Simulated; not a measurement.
# The crystal structure of MgCr₂O₄

MgCr₂O₄ in the tetragonal space group I4₁/amd, with a = 5.878 Å and c = 7.940 Å. The picture shows the structure after relaxing cell and atoms with LDA.

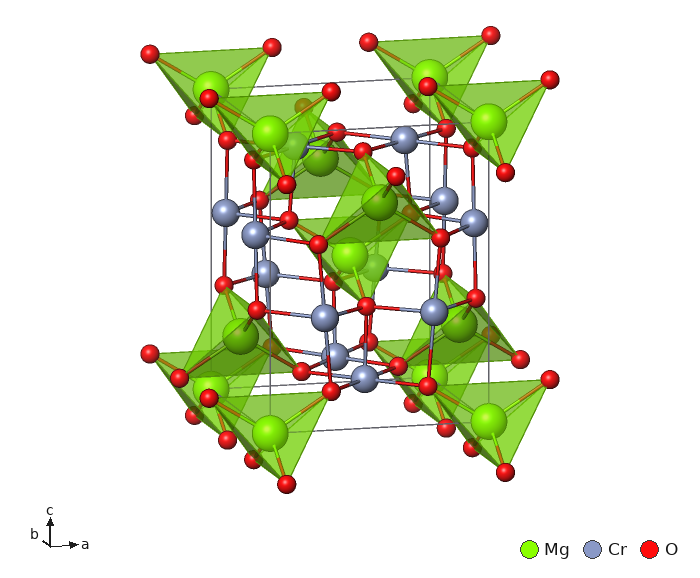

The Mg atoms sit inside the shaded polyhedra. The frame is the conventional cell. Atoms beyond the cell are drawn where they complete the neighbours of those inside.

Around each Mg lie four O, at the corners of a tetrahedron, 1.93 Å away. Each Cr has six O neighbours, 1.96 Å away, at the corners of an octahedron. No two MgO₄ tetrahedra have an atom in common. The CrO₆ octahedra share edges with one another. Each O is bound to three Cr and one Mg. The bonds link all atoms into one three-dimensional net.

The conventional cell holds 4 formula units in 274.3 Å³, which makes a density of 4.66 g/cm³.

Cost of the run (cell relaxation, LDA, spin-polarised, MgCr2O4, 14 atoms, k-mesh 6×6×6, cutoff 420 eV): 3.4 min of wall time on 4 threads of Arm Neoverse V2, shared host.
